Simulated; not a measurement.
**YAlRh (Pnma): from the first guess to the electronic structure**

What volume does YAlRh (Pnma) take, and is it a metal or an insulator at this level? The pressure is brought towards zero step by step, and the electronic structure follows.

Method: DFT r²SCAN, scalar-relativistic, plane waves, PAW (the target; the first runs use scalar-relativistic PBE).

**The experiment to reproduce.**

All the values come from arc-melted polycrystalline material, found to be single-phase by powder X-ray diffraction [1]. A Rietveld fit gives a = 6.8535 ± 0.0007 Å, b = 4.1786 ± 0.0004 Å and c = 7.9286 ± 0.0008 Å [1]. The cell is in the standard Pnma setting, with b the short axis.

Resistivity and heat capacity show superconductivity with a transition temperature of about 0.9 K, and the heat-capacity jump is reported as consistent with weak-coupling BCS behaviour [1].

A fit of C = γT + βT³ to low-temperature relaxation calorimetry gives γ = 6.1 ± 0.1 mJ/(mol K²) [1]. This coefficient includes the electron–phonon enhancement, so a bare band-structure density of states should give a smaller one.

The Debye temperature derived from the same fit is printed as 197 ± 1 K, from a formula meant to count every atom in YRhAl [1]. The printed β reproduces that figure only if a single atom is counted; with the three atoms of YRhAl it gives about 284 K, which is the value to set against a Debye temperature calculated for all atoms.

Sources

[1] "Superconductivity in the intermetallic compound YRhAl" (2004, arXiv:cond-mat/0406109)

The values used for the comparison:

“Superconductivity in the intermetallic compound YRhAl”, 2004, arxiv:cond-mat/0406109 reports, for a powder of YAlRh: lattice constant a 6.8535 ± 0.0007 Å; lattice constant c 7.9286 ± 0.0008 Å.

How close the calculation comes is told below.

**1. The system as given**

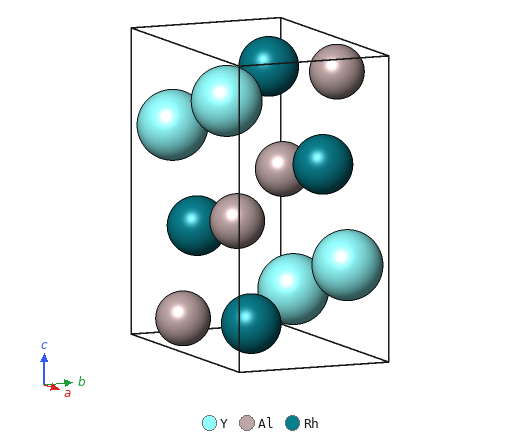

Start, viewed slightly off an axis; yttrium teal, aluminium light grey, rhodium blue.

Coordinates:

```cif
data_structure
_symmetry_space_group_name_H-M 'P 1'
_symmetry_Int_Tables_number 1
_cell_length_a 6.8535
_cell_length_b 4.1786
_cell_length_c 7.9286
_cell_angle_alpha 90.000
_cell_angle_beta 90.000
_cell_angle_gamma 90.000
_cell_volume 227.06
loop_
_atom_site_label
_atom_site_type_symbol
_atom_site_fract_x
_atom_site_fract_y
_atom_site_fract_z
_atom_site_occupancy
Y1 Y 0.53743 0.25000 0.82039 1
Y2 Y 0.46257 0.75000 0.17961 1
Y3 Y 0.96257 0.75000 0.32039 1
Y4 Y 0.03743 0.25000 0.67961 1
Al1 Al 0.63465 0.25000 0.44018 1
Al2 Al 0.36535 0.75000 0.55982 1
Al3 Al 0.86535 0.75000 0.94018 1
Al4 Al 0.13465 0.25000 0.05982 1
Rh1 Rh 0.76373 0.25000 0.12120 1
Rh2 Rh 0.23627 0.75000 0.87880 1
Rh3 Rh 0.73627 0.75000 0.62120 1
Rh4 Rh 0.26373 0.25000 0.37880 1
```

**2. Full relaxation (PBE, 4×6×4 mesh)**

File input.yaml:

```yaml
crystal:
  lattice:
    - [6.8535, 0.0, 0.0]
    - [0.0, 4.1786, 0.0]
    - [0.0, 0.0, 7.9286]
  atoms:
    - { symbol: "Y", position: [0.53742531, 0.25, 0.82038515] }
    - { symbol: "Y", position: [0.46257469, 0.75, 0.17961485] }
    - { symbol: "Y", position: [0.96257469, 0.75, 0.32038515] }
    - { symbol: "Y", position: [0.03742531, 0.25, 0.67961485] }
    - { symbol: Al, position: [0.63465306, 0.25, 0.44017568] }
    - { symbol: Al, position: [0.36534694, 0.75, 0.55982432] }
    - { symbol: Al, position: [0.86534694, 0.75, 0.94017568] }
    - { symbol: Al, position: [0.13465306, 0.25, 0.05982432] }
    - { symbol: Rh, position: [0.76372579, 0.25, 0.12119836] }
    - { symbol: Rh, position: [0.23627421, 0.75, 0.87880164] }
    - { symbol: Rh, position: [0.73627421, 0.75, 0.62119836] }
    - { symbol: Rh, position: [0.26372579, 0.25, 0.37880164] }
basis:
  ecutwfc: 420
  ecutrho_ratio: 4
kpoints:
  mp_grid: { grid: [4, 6, 4] }
hamiltonian:
  xc: pbe
scf:
  occupations: { method: gaussian, width: 0.05 }
output:
  forces: true
  stress: true
  eigenvalues: true
relax:
  f_tol: 0.03
  max_steps: 60
  cell: { stress_tol: 0.3 }
```

Command:

```
> dft run input.yaml --threads 4 --pin off --max-ram 10240MiB --backend cpu --events-out ev --progress --plain --runs-dir out
```

The log of the run:

```text
Warning: RAYON_NUM_THREADS=4 ignored (pool sized by the plan → 4); use --threads N
Engine: dft, aarch64-unknown-linux-gnu
Pseudopotentials: kind: paw
Pseudopotential: Y, paw, valence charge 11, recommended cutoff 420 eV (normal), Y.paw
Pseudopotential: Al, paw, valence charge 3, recommended cutoff 420 eV (normal), Al.paw
Pseudopotential: Rh, paw, valence charge 17, recommended cutoff 420 eV (normal), Rh.paw
Functional definition: PBE
  parameter kappa = 0.804
  parameter beta = 0.06672455060314922
  exchange = pbe_x(kappa = kappa, mu = beta*pi^2/3)
  correlation = pbe_c(beta = beta)
Crystal: 12 atoms, lattice volume = 227.060 Å³
Basis set: ecut = 420 eV, 4417 PW (Γ), exchange–correlation on 96×60×108 points (8 copies of the dense FFT grid, shifted against one another)
Bands: 75, of which v1, the nominal top of the filled ones, is band 62 counted from 1 (61 counted from 0)
Symmetry: 8 space group operations
Space group: Pnma (ITA 62), of the structure as read, at distance tolerance 6.1e-5 Å
k-points: 36 of 96
Non-local potential: Y, projectors of the file, l = 0: 3, l = 1: 2, l = 2: 2, l = 3: 1
Non-local potential: Al, projectors of the file, l = 0: 2, l = 1: 2, l = 2: 1
Non-local potential: Rh, projectors of the file, l = 0: 3, l = 1: 2, l = 2: 2, l = 3: 1
PAW form: soft (Blöchl's): semilocal exchange-correlation on the pseudo side does not see the compensation charge
PAW one-centre angular grid: Y, 590 points (default); XC on 64 Gauss nodes
PAW one-centre angular grid: Al, 110 points (default); XC on 64 Gauss nodes
PAW one-centre angular grid: Rh, 590 points (default); XC on 64 Gauss nodes
Initial density: superposition of atomic densities (neutral atoms: chi_scale 0, normalization atom), corrected by the library's trained network
Initial wavefunctions: pseudopotential atomic-orbital guess
Functional: x = pbe(κ = 0.804, μ = 0.2195149727645171), c = pbe(β = 0.06672455060314922)
SCF iter   1: F=—  HF=-43167.100582 eV  |F-HF|=—  |Δ(HF+E_count)|=         —  Δρ=3.20e-3  dr2=2.29e-2  ethr=1.77e-3  ⟨swp⟩=6.1  Hψ=10053  notcnv=0  defer=7
preconditioner: auto → Kerker (q_TF=auto, 2.467 Å⁻¹)  [metal: Δε(μ)=0.005 eV  Ē_g=10.125 eV  σ=0.050 eV  W_gap=0.06  n_scr=60 (ndim 8)  ℏωp=22.6 eV  f_vac=0.000  D(μ)=10.63/eV (n_scr^D=90)]
SCF iter   2: F=—  HF=-43167.100123 eV  |F-HF|=—  |Δ(HF+E_count)|=   4.59e-4  Δρ=1.67e-3  dr2=9.26e-3  ethr=1.84e-5  ⟨swp⟩=1.9  Hψ=3610  notcnv=0  defer=33
SCF iter   3: F=—  HF=-43167.098770 eV  |F-HF|=—  |Δ(HF+E_count)|=   1.35e-3  Δρ=3.63e-4  dr2=4.35e-4  ethr=7.47e-6  ⟨swp⟩=2.0  Hψ=3550  notcnv=0  defer=33
SCF iter   4: F=—  HF=-43167.098698 eV  |F-HF|=—  |Δ(HF+E_count)|=   7.20e-5  Δρ=1.59e-4  dr2=7.95e-5  ethr=3.51e-7  ⟨swp⟩=2.0  Hψ=3437  notcnv=0  defer=33
SCF iter   5: F=—  HF=-43167.098839 eV  |F-HF|=—  |Δ(HF+E_count)|=   1.40e-4  Δρ=3.79e-5  dr2=3.16e-6  ethr=6.41e-8  ⟨swp⟩=2.0  Hψ=3543  notcnv=0  defer=33
SCF iter   6: F=—  HF=-43167.098838 eV  |F-HF|=—  |Δ(HF+E_count)|=   3.27e-8  Δρ=9.50e-6  dr2=1.68e-7  ethr=2.55e-9  ⟨swp⟩=2.0  Hψ=3506  notcnv=0  defer=33
SCF iter   7: F=-43167.098838 eV  HF=-43167.098839 eV  |F-HF|=9.94e-9  |Δ(HF+E_count)|=   3.75e-8  Δρ=4.24e-6  dr2=2.56e-8  ethr=8.06e-11  ⟨swp⟩=8.5  Hψ=9354  notcnv=0
SCF 1 converged in 7 iterations: F = -43167.098838 eV  dr2 = 2.56e-8
relax step   1: F+E_penalty+E_count = -43167.09883850 eV  Δ(F+E_penalty+E_count) = +0.000e0 eV  max|allowed force component| = 1.087e-1 eV/Å  Δτ_max = 0.0000 Å  P = +2.186 GPa  Ω = 227.060 Å³  (7 SCF iters, dr2 threshold 1.00e-7 eV, accepted)
Crystal: 12 atoms, lattice volume = 236.853 Å³
Basis set: ecut = 420 eV, 4627 PW (Γ), exchange–correlation on 96×60×108 points (8 copies of the dense FFT grid, shifted against one another)
Initial density: handed on by an earlier stage of this run
Initial wavefunctions: those handed on with the density
iter 1 solved again at ethr=2.75e-4 eV; its pass at ethr=3.10e-3 eV (dr2=3.41e-1 eV) is discarded
SCF iter   1: F=—  HF=-43167.155250 eV  |F-HF|=—  |Δ(HF+E_count)|=         —  Δρ=9.56e-3  dr2=3.50e-1  ethr=2.75e-4  ⟨swp⟩=1.5  Hψ=12520  notcnv=0
preconditioner: auto → Kerker (q_TF=auto, 2.449 Å⁻¹)  [metal: Δε(μ)=0.008 eV  Ē_g=4.468 eV  σ=0.050 eV  W_gap=0.09  n_scr=60 (ndim 8)  ℏωp=18.7 eV  f_vac=0.000  D(μ)=9.99/eV (n_scr^D=74)]
SCF iter   2: F=—  HF=-43167.107899 eV  |F-HF|=—  |Δ(HF+E_count)|=   4.74e-2  Δρ=4.01e-3  dr2=6.10e-2  ethr=2.75e-4  ⟨swp⟩=2.0  Hψ=3145  notcnv=0
SCF iter   3: F=—  HF=-43167.097765 eV  |F-HF|=—  |Δ(HF+E_count)|=   1.01e-2  Δρ=1.12e-3  dr2=2.50e-3  ethr=4.92e-5  ⟨swp⟩=2.0  Hψ=3502  notcnv=0
SCF iter   4: F=—  HF=-43167.097484 eV  |F-HF|=—  |Δ(HF+E_count)|=   2.81e-4  Δρ=2.20e-4  dr2=1.95e-4  ethr=2.02e-6  ⟨swp⟩=2.0  Hψ=3695  notcnv=0
SCF iter   5: F=—  HF=-43167.097836 eV  |F-HF|=—  |Δ(HF+E_count)|=   3.52e-4  Δρ=9.23e-5  dr2=1.08e-5  ethr=1.57e-7  ⟨swp⟩=2.3  Hψ=3898  notcnv=0
SCF iter   6: F=-43167.097835 eV  HF=-43167.097835 eV  |F-HF|=3.14e-7  |Δ(HF+E_count)|=   3.87e-7  Δρ=3.64e-5  dr2=1.13e-6  ethr=9.68e-10  ⟨swp⟩=7.6  Hψ=11735  notcnv=0
SCF 2 converged in 6 iterations: F = -43167.097835 eV  dr2 = 1.13e-6
relax step   2: F+E_penalty+E_count = -43167.09783518 eV  Δ(F+E_penalty+E_count) = +1.003e-3 eV  max|allowed force component| = 7.879e-2 eV/Å  Δτ_max = 0.0483 Å  P = -2.199 GPa  Ω = 236.853 Å³  energy of the carried Pulay correction = -2.579e-3 eV  (6 SCF iters, dr2 threshold 1.20e-6 eV, accepted)
Crystal: 12 atoms, lattice volume = 232.003 Å³
Basis set: ecut = 420 eV, 4511 PW (Γ), exchange–correlation on 96×60×108 points (8 copies of the dense FFT grid, shifted against one another)
iter 1 solved again at ethr=8.00e-5 eV; its pass at ethr=3.10e-3 eV (dr2=9.92e-2 eV) is discarded
SCF iter   1: F=—  HF=-43167.154062 eV  |F-HF|=—  |Δ(HF+E_count)|=         —  Δρ=4.91e-3  dr2=9.43e-2  ethr=8.00e-5  ⟨swp⟩=1.8  Hψ=12119  notcnv=0
preconditioner: auto → Kerker (q_TF=auto, 2.458 Å⁻¹)  [metal: Δε(μ)=0.022 eV  Ē_g=4.458 eV  σ=0.050 eV  W_gap=0.25  n_scr=60 (ndim 8)  ℏωp=18.9 eV  f_vac=0.000  D(μ)=11.04/eV (n_scr^D=90)]
SCF iter   2: F=—  HF=-43167.141871 eV  |F-HF|=—  |Δ(HF+E_count)|=   1.22e-2  Δρ=1.97e-3  dr2=1.61e-2  ethr=7.60e-5  ⟨swp⟩=1.0  Hψ=2701  notcnv=0
SCF iter   3: F=—  HF=-43167.139307 eV  |F-HF|=—  |Δ(HF+E_count)|=   2.56e-3  Δρ=5.27e-4  dr2=6.27e-4  ethr=1.30e-5  ⟨swp⟩=2.0  Hψ=3444  notcnv=0
SCF iter   4: F=—  HF=-43167.139518 eV  |F-HF|=—  |Δ(HF+E_count)|=   2.11e-4  Δρ=1.02e-4  dr2=4.04e-5  ethr=5.05e-7  ⟨swp⟩=2.0  Hψ=3706  notcnv=0
SCF iter   5: F=—  HF=-43167.139514 eV  |F-HF|=—  |Δ(HF+E_count)|=   3.92e-6  Δρ=4.47e-5  dr2=2.89e-6  ethr=3.26e-8  ⟨swp⟩=2.5  Hψ=4129  notcnv=0
SCF iter   6: F=-43167.139514 eV  HF=-43167.139514 eV  |F-HF|=5.93e-8  |Δ(HF+E_count)|=   2.48e-7  Δρ=1.72e-5  dr2=2.45e-7  ethr=9.68e-10  ⟨swp⟩=6.8  Hψ=10617  notcnv=0
SCF 3 converged in 6 iterations: F = -43167.139514 eV  dr2 = 2.45e-7
relax step   3: F+E_penalty+E_count = -43167.13951384 eV  Δ(F+E_penalty+E_count) = -4.168e-2 eV  max|allowed force component| = 1.751e-2 eV/Å  Δτ_max = 0.0195 Å  P = -0.152 GPa  Ω = 232.003 Å³  energy of the carried Pulay correction = -1.316e-3 eV  (6 SCF iters, dr2 threshold 1.20e-6 eV, accepted)
Initial wavefunctions: pseudopotential atomic-orbital guess (no wavefunctions were taken with the density)
iter 1 solved again at ethr=3.05e-7 eV; its pass at ethr=3.10e-3 eV (dr2=3.78e-4 eV) is discarded
SCF iter   1: F=—  HF=-43167.140404 eV  |F-HF|=—  |Δ(HF+E_count)|=         —  Δρ=1.56e-4  dr2=1.79e-6  ethr=3.05e-7  ⟨swp⟩=3.0  Hψ=16395  notcnv=0
preconditioner: auto → Kerker (q_TF=auto, 2.458 Å⁻¹)  [metal: Δε(μ)=0.019 eV  Ē_g=4.489 eV  σ=0.050 eV  W_gap=0.21  n_scr=60 (ndim 8)  ℏωp=18.9 eV  f_vac=0.000  D(μ)=11.11/eV (n_scr^D=98)]
SCF iter   2: F=—  HF=-43167.140822 eV  |F-HF|=—  |Δ(HF+E_count)|=   4.18e-4  Δρ=7.90e-5  dr2=4.39e-7  ethr=1.44e-9  ⟨swp⟩=2.0  Hψ=4214  notcnv=0
SCF iter   3: F=—  HF=-43167.140876 eV  |F-HF|=—  |Δ(HF+E_count)|=   5.36e-5  Δρ=4.64e-6  dr2=6.62e-9  ethr=3.54e-10  ⟨swp⟩=2.5  Hψ=3610  notcnv=0
iter 4 did not close the SCF: its close was put off for the readings that it lacked (scf_convergence_deferred on its scf_iter line)
SCF iter   4: F=-43167.140876 eV  HF=-43167.140876 eV  |F-HF|=1.02e-10  |Δ(HF+E_count)|=   1.73e-7  Δρ=8.24e-7  dr2=1.80e-9  ethr=5.34e-12  ⟨swp⟩=1.9  Hψ=3656  notcnv=0
iter 5 did not close the SCF: its close was put off for the readings that it lacked (scf_convergence_deferred on its scf_iter line)
SCF iter   5: F=-43167.140876 eV  HF=-43167.140876 eV  |F-HF|=1.46e-11  |Δ(HF+E_count)|=  5.68e-10  Δρ=3.48e-7  dr2=1.19e-10  ethr=1.45e-12  ⟨swp⟩=2.1  Hψ=3778  notcnv=0
SCF iter   6: F=-43167.140876 eV  HF=-43167.140876 eV  |F-HF|=0.00e0  |Δ(HF+E_count)|=  3.64e-11  Δρ=6.59e-8  dr2=1.60e-11  ethr=1.00e-12  ⟨swp⟩=2.4  Hψ=6265  notcnv=0
SCF 4 converged in 6 iterations: F = -43167.140876 eV  dr2 = 1.60e-11
relax step   4: F+E_penalty+E_count = -43167.14087575 eV  Δ(F+E_penalty+E_count) = -1.362e-3 eV  max|allowed force component| = 1.749e-2 eV/Å  Δτ_max = 0.0000 Å  P = -0.150 GPa  Ω = 232.003 Å³  stress off target by 2.90e-1 GPa  SCF on the basis re-selected at this cell (its energy is not comparable with the rows above)  (6 SCF iters)
basis re-selected at this cell: Δ(F+E_penalty+E_count) = -1.362e-3 eV, ΔP = +0.003 GPa vs the last step (what re-selecting the basis moved, of the pressure what is left beyond the Pulay correction that the steps carried, after the strain that the cell walked since its last selection, with what the two solves' SCF thresholds leave and, on support functions, any second-order correction that the steps lacked; it is no measure of the basis error at this ecutwfc). This SCF's stress stands 2.90e-1 GPa from its target on what of the cell is left free (relax.cell.stress_tol is 3.00e-1 GPa) and its largest allowed force component is 1.75e-2 eV/Å (relax.f_tol is 3.00e-2 eV/Å): within both
SCF converged after 6 iterations
Free energy (F): -43167.140876 eV
Harris-Foulkes:  -43167.140876 eV  (|F-HF|=0.00e0)
Internal energy: -43167.126983 eV  (E = F + TS)
E sigma→0 (E₀):  -43167.133929 eV
Entropy (-TS):   -0.013893 eV (-1.158 meV/atom)
Fermi energy:    12.710331 eV
--- Per-component energies (eV) ---
  E_band       = -1188.073676
  E_kinetic    = 3618.158775
  E_local      = -12188.323901  (includes V_loc(G=0)·N_el)
  E_nonlocal   = 1665.126780
  E_hartree    = 4535.200412
  E_xc         = -1745.799449
  E_vxc        = -2034.092721  (∫ρ·V_xc dr)
  E_paw        = -27522.641563  (= ΣΔE_a)
  E_vpaw       = -1319.346993  (= ΣTr[D̂ρ^β])
  E_aug_tail   = 0.003559  (compensation charges beyond the density's cutoff)
  E_ewald      = -11528.851596
  E_smearing   = -0.013893  (= −TS)
  E_closure    = 0.000000  (closes the sum)
  Σ components = -43167.140876   (vs F -43167.140876, Δ=0.00e0)
--- Forces (eV/Å), atoms counted from 1 ---
  atom   1  Y     -0.01748865     0.00000000     0.01749423
  atom   2  Y      0.01748865    -0.00000000    -0.01749423
  atom   3  Y      0.01748865    -0.00000000     0.01749423
  atom   4  Y     -0.01748865     0.00000000    -0.01749423
  atom   5  Al     0.01595671    -0.00000000     0.01555744
  atom   6  Al    -0.01595671     0.00000000    -0.01555744
  atom   7  Al    -0.01595671     0.00000000     0.01555744
  atom   8  Al     0.01595671    -0.00000000    -0.01555744
  atom   9  Rh     0.00662113     0.00000000    -0.01210984
  atom  10  Rh    -0.00662113    -0.00000000     0.01210984
  atom  11  Rh    -0.00662113    -0.00000000    -0.01210984
  atom  12  Rh     0.00662113     0.00000000     0.01210984
  max |Σ_I F_I| component: 5.20e-18 eV/Å
--- Stress (GPa, compression-positive) ---
       -0.027324      -0.000000       0.000000
       -0.000000      -0.132153       0.000000
        0.000000       0.000000      -0.289838
  P = ⅓ Tr σ = -0.1498 GPa (-1.498 kbar)
--- Band table (eV; the first three rows and the last of 36) ---
  k-point 0: bands = ["-65.2750", "-65.2750", "-65.2749", "-65.2749", "-33.2212", "-33.2196", "-33.2194", "-33.2192", "-33.1959", "-33.1952", "-33.1952", "-33.1950", "-33.1919", "-33.1889", "-33.1877", "-33.1873", "-29.5538", "-29.5299", "-29.5277", "-29.5123", "-9.7397", "-9.7376", "-9.7153", "-9.6947", "-9.5946", "-9.5746", "-9.5567", "-9.5388", "-9.5179", "-9.4913", "-9.4470", "-9.4362", "4.7841", "6.1290", "7.6054", "7.6832", "8.4656", "9.2366", "9.2391", "9.2863", "9.5720", "9.5982", "9.8035", "9.8310", "9.8915", "9.9502", "10.0242", "10.0455", "10.2549", "10.3297", "10.4326", "10.5590", "10.6311", "10.6335", "10.7441", "10.9205", "11.0286", "11.1369", "11.8932", "12.1440", "12.6159", "13.0188", "13.0736", "13.5257", "14.2104", "14.3481", "14.4178", "14.5361", "14.5659", "14.5727", "15.0110", "15.5260", "15.6222", "15.9350", "16.1684"]
  k-point 1: bands = ["-65.2750", "-65.2750", "-65.2749", "-65.2749", "-33.2210", "-33.2200", "-33.2192", "-33.2191", "-33.1958", "-33.1954", "-33.1951", "-33.1950", "-33.1914", "-33.1886", "-33.1885", "-33.1874", "-29.5515", "-29.5373", "-29.5215", "-29.5133", "-9.7349", "-9.7340", "-9.7148", "-9.7013", "-9.5923", "-9.5784", "-9.5544", "-9.5425", "-9.5131", "-9.4946", "-9.4460", "-9.4382", "4.9403", "5.8710", "7.6658", "7.6953", "8.4815", "8.9681", "9.3235", "9.4159", "9.5857", "9.6170", "9.6710", "9.7997", "9.8056", "9.9516", "10.0596", "10.0626", "10.0772", "10.4735", "10.5496", "10.5609", "10.6587", "10.6632", "10.6958", "10.8612", "11.0505", "11.5519", "11.8623", "12.2344", "12.6064", "13.1060", "13.1986", "13.6454", "14.0583", "14.1680", "14.3158", "14.4550", "14.4967", "14.6493", "14.8283", "15.1995", "15.3862", "15.6309", "15.9391"]
  k-point 2: bands = ["-65.2750", "-65.2750", "-65.2749", "-65.2749", "-33.2206", "-33.2206", "-33.2191", "-33.2191", "-33.1956", "-33.1956", "-33.1950", "-33.1950", "-33.1900", "-33.1900", "-33.1879", "-33.1879", "-29.5455", "-29.5455", "-29.5163", "-29.5163", "-9.7288", "-9.7288", "-9.7127", "-9.7127", "-9.5860", "-9.5860", "-9.5492", "-9.5492", "-9.5032", "-9.5032", "-9.4426", "-9.4426", "5.3600", "5.3600", "7.7106", "7.7106", "8.6579", "8.6579", "9.4375", "9.4375", "9.5631", "9.5631", "9.7048", "9.7048", "9.8088", "9.8088", "10.0380", "10.0380", "10.3232", "10.3232", "10.4591", "10.4591", "10.7269", "10.7269", "10.8788", "10.8788", "11.3436", "11.3436", "12.2188", "12.2188", "13.1107", "13.1107", "13.2641", "13.2641", "14.0537", "14.0537", "14.1662", "14.1662", "14.5233", "14.5233", "15.0782", "15.0782", "15.1208", "15.1208", "16.2397"]
  k-point 35: bands = ["-65.2749", "-65.2749", "-65.2749", "-65.2749", "-33.2193", "-33.2193", "-33.2193", "-33.2193", "-33.1986", "-33.1986", "-33.1986", "-33.1986", "-33.1880", "-33.1880", "-33.1880", "-33.1880", "-29.5283", "-29.5283", "-29.5283", "-29.5283", "-9.7089", "-9.7089", "-9.7089", "-9.7089", "-9.5868", "-9.5868", "-9.5868", "-9.5868", "-9.5194", "-9.5194", "-9.5194", "-9.5194", "6.9973", "6.9973", "6.9973", "6.9973", "8.9935", "8.9935", "8.9935", "8.9935", "9.8886", "9.8886", "9.8886", "9.8886", "10.3715", "10.3715", "10.3715", "10.3715", "10.6941", "10.6941", "10.6941", "10.6941", "10.8336", "10.8336", "10.8336", "10.8336", "11.0965", "11.0965", "11.0965", "11.0965", "12.2603", "12.2603", "12.2603", "12.2603", "13.7448", "13.7448", "13.7448", "13.7448", "14.4567", "14.4567", "14.4567", "14.4567", "16.0069", "16.0069", "16.0069"]
--- Relaxed structure (3 steps of the walk, 3 accepted, 1 SCFs on fresh bases) ---
  F+E_penalty+E_count = -43167.14087575 eV   max|allowed force component| = 1.749e-2 eV/Å   (the final SCF, on the basis selected at the relaxed cell)
  cell:  # Å, volume = 232.0028 Å³
    - [6.895901039722548, 4.4421005573355324e-33, -7.788888648478741e-33]
    - [4.959147505501994e-33, 4.214525004680411, 7.914848886586723e-34]
    - [-9.010721899515364e-33, 1.5017869832525605e-33, 7.982770175458048]
  atoms:
    - { symbol: Y, position: [0.5360959055863879, 0.25, 0.8192247361888296] }
    - { symbol: Y, position: [0.46390409441361236, 0.75, 0.1807752638111704] }
    - { symbol: Y, position: [0.9639040944136124, 0.75, 0.31922473618882957] }
    - { symbol: Y, position: [0.0360959055863878, 0.25, 0.6807752638111704] }
    - { symbol: Al, position: [0.6377887595978752, 0.25, 0.43859543342107826] }
    - { symbol: Al, position: [0.3622112404021251, 0.75, 0.5614045665789218] }
    - { symbol: Al, position: [0.862211240402125, 0.75, 0.9385954334210782] }
    - { symbol: Al, position: [0.137788759597875, 0.25, 0.06140456657892175] }
    - { symbol: Rh, position: [0.7674848682626383, 0.25, 0.11941743643818975] }
    - { symbol: Rh, position: [0.23251513173736185, 0.75, 0.8805825635618102] }
    - { symbol: Rh, position: [0.7325151317373619, 0.75, 0.6194174364381897] }
    - { symbol: Rh, position: [0.26748486826263823, 0.25, 0.38058256356181025] }
```

It took 51 s on 4 threads of Arm Neoverse V1, shared host; peak memory 1 GiB.

How the relaxation went:

```
step  energy from step 1 (meV/atom)  largest force component (eV/Å)  pressure (GPa)  volume (Å³/atom)
   1                            0.0                           0.109            2.19            18.922
   2                            0.1                           0.079           -2.20            19.738
   3                           -3.4                           0.018           -0.15            19.334
   4                           -3.5                           0.017           -0.15            19.334
```

Step 1 is the start. Step 4 repeats the geometry before it on a plane-wave basis chosen anew for the final cell, which shifts the energy by -0.1 meV/atom.

Result: volume 19.334 Å³/atom, pressure -0.15 GPa, metallic.

(Continued in part 2 of 4.)
